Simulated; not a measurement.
# Al_H in AlH3 (Fd-3m), charge +2, part 2 of 2

Aim: the structure, spin and electronic states of Al_H in AlH3 (Fd-3m) with charge +2. The model is a cell of 128 host atoms with 1 H taken out and 1 Al put in.

Plane-wave PAW DFT, LDA; relaxation and single points of a defect supercell at fixed charge in a uniform background.

So far: Set-up; Relaxation, LDA.

### Step 3. Levels and charges at this geometry

Level of this step: plane-wave PAW DFT, LDA; single point of a charged defect supercell on the structure relaxed with LDA.

This run also reports how far each state near the gap is spread.

The input, qp2.point/input.yaml:

```yaml
crystal:
  checkpoint: "../qp2.relax.run"
  host: checkpoint
total_charge: 2
basis:
  ecutwfc: 420
  xc_grid: 2
hamiltonian:
  xc: lda
kpoints:
  mp_grid: { grid: [1, 1, 1] }
scf:
  occupations: { method: fermi_dirac, width: 0.01 }
  max_iter: 60
output:
  forces: true
  eigenvalues: true
  charged_corrections:
    epsilon: 3.71
    static_epsilon: 7.72
    defect_position: [0.347455, 0.347455, 0.652545]
  eigenstates: { localisation: true }
  populations: true
checkpoint:
  write: "../qp2.point.run"
  compress: false
  write_wavefunctions: false
  write_every: 100000
```

Command:

```
$ dft run input.yaml --threads 4 --pin off --max-ram 6594MiB --backend cpu --events-out ev --progress --plain --runs-dir out
```

Numbers of over 12 decimals in the logs are rounded to 6 here.

The program printed:

```text
[...]
crystal.checkpoint: the structure is that of <dir>, a `relax` run, at its step 26: its result, under lda at a charge of 2 e; 128 atoms read, 0 with a starting moment; no density is read with it (checkpoint.read); crystal.structure_sha256 for this input is
[...]
Crystal: 128 atoms, lattice volume = 1433.417 Å³
Basis set: ecut = 420 eV, 27941 PW (Γ), exchange–correlation on 180×180×180 points (8 copies of the dense FFT grid, shifted against one another)
Bands: 224, of which v1, the nominal top of the filled ones, is band 96 counted from 1 (95 counted from 0)
Symmetry: 1 space group operations
[...]
k-points: 1
[...]
SCF iter   1: F=—  HF=-18409.582243 eV  |F-HF|=—  |Δ(HF+E_count)|=         —  Δρ=1.02e-2  dr2=1.23e0  ethr=1.77e-3  ⟨swp⟩=6.0  Hψ=1126  notcnv=0  defer=92
[...]
SCF iter   7: F=-18409.128621 eV  HF=-18409.128621 eV  |F-HF|=6.39e-8  |Δ(HF+E_count)|=   8.13e-7  Δρ=1.55e-6  dr2=9.35e-8  ethr=5.21e-11  ⟨swp⟩=18.0  Hψ=1852  notcnv=0
SCF 1 converged in 7 iterations: F = -18409.128621 eV  dr2 = 9.35e-8
[...]
SCF converged after 7 iterations
Free energy (F): -18409.128621 eV
[...]
Internal energy: -18409.128621 eV  (E = F + TS)
E sigma→0 (E₀):  -18409.128621 eV
Fermi energy:    1.264110 eV
[...]
--- Forces (eV/Å), atoms counted from 1 ---
  atom   1  Al    -0.00006655     0.00189338     0.00123187
  atom   2  Al    -0.00220854     0.00117520     0.00049498
  [... 10 atoms left out ...]
  atom  13  H     -0.00263117     0.00179454     0.00037454
  [... 1 atom left out ...]
  atom  15  H      0.00031503    -0.00522769    -0.00866106
  [... 3 atoms left out ...]
  atom  19  Al    -0.00216518     0.00694979     0.01815436
  atom  20  Al    -0.00016785    -0.00385527    -0.00284744
  [... 1 atom left out ...]
  atom  22  Al     0.00015286     0.00159923    -0.00480262
  [... 1 atom left out ...]
  atom  24  H      0.00236284     0.00071261     0.00131584
  atom  25  H     -0.00297494     0.00605338    -0.00468205
  atom  26  H      0.00126564     0.00323071     0.00021104
  [... 3 atoms left out ...]
  atom  30  H      0.00061872    -0.00177567    -0.00038402
  [... 1 atom left out ...]
  atom  32  H     -0.00255537    -0.00199566    -0.00111708
  [... 96 atoms left out ...]
  max |Σ_I F_I| component: 2.11e-5 eV/Å
--- Charged-cell corrections in eV (Makov–Payne, q = +2.000 e, ε = 3.710 of the electrons, 7.720 with the ions) ---
[...]
E_corr1          = +1.988490  (monopole, q²α_M/2εL)
  F Makov-Payne    = n/a  (the rows are of the electrons' constant alone; dft place-levels tells what screens the charge)
[...]
--- Band table (eV) ---
[...]
--- Löwdin populations: 128 sites ---
  site symbol       q [e]
     0     Al      2.3174
     1     Al      2.3198
  [... 10 atoms left out ...]
    12      H      1.1601
  [... 1 atom left out ...]
    14      H      1.1545
  [... 3 atoms left out ...]
    18     Al      2.3020
    19     Al      2.3146
  [... 1 atom left out ...]
    21     Al      2.6349
  [... 1 atom left out ...]
    23      H      1.1934
    24      H      1.1816
    25      H      1.1872
  [... 3 atoms left out ...]
    29      H      1.1845
  [... 1 atom left out ...]
    31      H      1.1617
  [... 96 atoms left out ...]
  spilling = 0.013509 (of n_electrons = 192.000000)
```

The job ended after 11 s (4 threads of Arm Neoverse V2, shared host; peak memory 1.3 GiB).

Reading the cycles: dr2 is the Hartree energy of the density residual (eV), the measure of convergence; HF is the Harris–Foulkes estimate of the energy, which meets the free energy F at convergence.

States next to the filling edge at the first k-point, on the run's own zero (eigenstates.tsv). The participation number counts the atoms that a state is spread over, of 128; bands count from 0.

| spin | band | energy (eV) | occupation | participation | largest share on | share |
| --- | --- | --- | --- | --- | --- | --- |
| both | 90 | -1.209 | 2.00 | 34.5 | H45 | 0.07 |
| both | 91 | -1.204 | 2.00 | 36.0 | H124 | 0.09 |
| both | 92 | -1.194 | 2.00 | 40.2 | H128 | 0.08 |
| both | 93 | -0.455 | 2.00 | 7.7 | Al22 | 0.35 |
| both | 94 | -0.115 | 2.00 | 44.3 | Al22 | 0.11 |
| both | 95 | 0.032 | 2.00 | 73.9 | H126 | 0.02 |
| both | 96 | 2.496 | 0.00 | 30.3 | H25 | 0.07 |
| both | 97 | 2.636 | 0.00 | 51.9 | Al4 | 0.05 |
| both | 98 | 2.697 | 0.00 | 69.9 | Al65 | 0.05 |
| both | 99 | 2.736 | 0.00 | 53.7 | Al22 | 0.08 |
| both | 100 | 2.828 | 0.00 | 79.7 | Al22 | 0.04 |

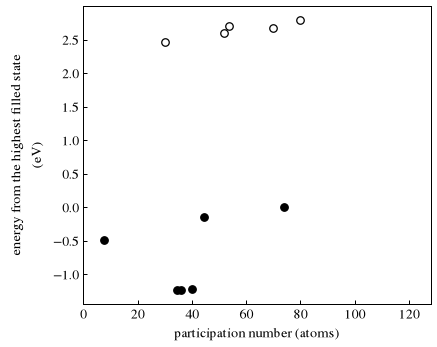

States next to the filling edge at the first k-point: energy against spread. Filled marks are occupied, open marks empty.

Under LDA at the zone centre alone, the highest filled state is spread over 74 of 128 atoms, and the lowest empty one, 2.46 eV above it, is spread over 30 of 128 atoms.

Valence electrons by atom (Löwdin), nearest atoms first, with the excess over far atoms of the same element, which can also hold differences between inequivalent host sites (the log counts sites from 0):

| atom | distance from the centre (Å) | electrons | excess |
| --- | --- | --- | --- |
| H26 | 1.75 | 1.187 | 0.000 |
| Al20 | 1.92 | 2.315 | -0.005 |
| Al19 | 1.93 | 2.302 | -0.017 |
| H25 | 1.95 | 1.182 | -0.005 |
| H15 | 2.07 | 1.155 | -0.032 |
| H32 | 2.16 | 1.162 | -0.025 |
| H13 | 2.25 | 1.160 | -0.027 |
| Al22 | 2.31 | 2.635 | 0.316 |

From the caveats of place-levels on the LDA run of this state at the zone centre alone, each cut to its opening words:

- charge +2: how wide its charge is, is not read beside other atoms or cores, and a band state would take no correction
- charge +2: its only k-point is the zone centre, where a defect's energies can be off by tenths of an eV or more
- charge +2: its alignment with the host at atomic sites is doubtful: the mean over the far sites moves by +0.1034 eV from their farther parts to their nearer, more than [...]
- charge +2: its displacements don't fall off away from the defect: farther atoms stand 0.052 Å off the host's places

### Step 4. Outcome

| Quantity | Value |
| --- | --- |
| charge | +2 |
| total moment | none, the run has no spin polarisation |
| energy gained in the first finished relaxation of this state as set up | 13.33 eV, from the randomly displaced start |
| largest displacement from the ideal sites | 2.31 Å |
| neighbours of Al22 | H 1.92, H 1.95, H 1.97, H 2.37, H 2.59, Al 2.80 Å |
| correction by place-levels, image charge and alignment (LDA) | 1.10 eV |
| move of Al22 off its site | 2.31 Å |
| highest filled state at the first k-point | spread over 74 of 128 atoms |
| lowest empty state at the first k-point | 2.46 eV above it, spread over 30 of 128 atoms |

What this shows: At charge +2 the cell relaxes by 13.33 eV from its start (a figure that depends in part on that start) in its first finished relaxation; after the last one (LDA) atoms stand up to 2.31 Å from the ideal sites; at the first k-point the highest filled state is spread over 74 of 128 atoms and the lowest empty one lies 2.46 eV above it. place-levels (LDA) holds charge +2 at 0 μB, and puts (+2/+1) at 1.02 eV (no change of the lowest state) above the valence top, with a gap of 2.85 eV. The energy fell by 13.332 eV from the randomly displaced start; against the sites as typed, Al22 ends farthest off, by 2.31 Å, once the mean shift is taken out. Al22 ends 2.31 Å from where it was put, so the defect's name tells the start alone. Keep in mind: sampling at the zone centre alone can move energies of charged and open-shell states by tenths of an eV or more in cells of this size; LDA makes the gap too small and tends to spread out bound carriers.

[Logs are printed without paths, hosts, clocks, repeated set-up lines and the standing remarks that a program may print on its own settings, such as how far it seeks lower states.]

[Hosts, paths, dates, database ids (printed as entryN), source tags and the programs' standing remarks are cut or masked in the printed files.]

[A defect's name tells the site on which it was built; relaxed atoms can leave that site.]

[For some hosts the program warned that the k-mesh of the response run may be too coarse for force constants and the static dielectric constant; such warnings are not shown here.]
